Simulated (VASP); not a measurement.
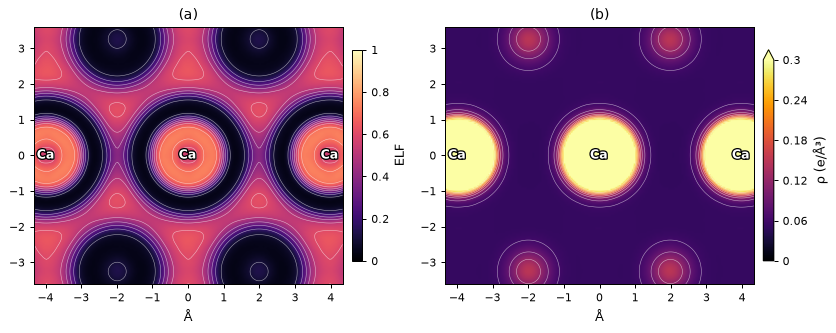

Ca. (a) electron localisation function; (b) valence charge density (pseudo) on the (100) plane of the conventional cell.

Space group P6₃/mmc.

Level of theory: VASP, VASP Kohn-Sham DFT of a periodic cell, r2SCAN, VASP PAW PBE potentials, recommended.

In a PAW calculation such maps are meaningful between the atoms, not at the nuclei.

Question: What does the map show?

Answer:
- Atoms in the plane: Ca.
- Ca–Ca (3.98 Å): ρ at the midpoint is about 0.05 e/Å³; the ELF is about 0.40 at the midpoint: no localised pair shows between them.
- Between the atoms the lowest density in this plane is 0.05 e/Å³.
- The features right at Ca lie inside the PAW spheres, where the map follows smoothed inner orbitals and isn't to be read closely.

Cost: the r2SCAN single point behind this (2 atoms in its input) needed 87 s on one MPI rank of Intel Xeon Platinum 8488C (Sapphire Rapids). Launch command: `mpirun -np 1 vasp_std > vasp.out`. The host was shared with other jobs.
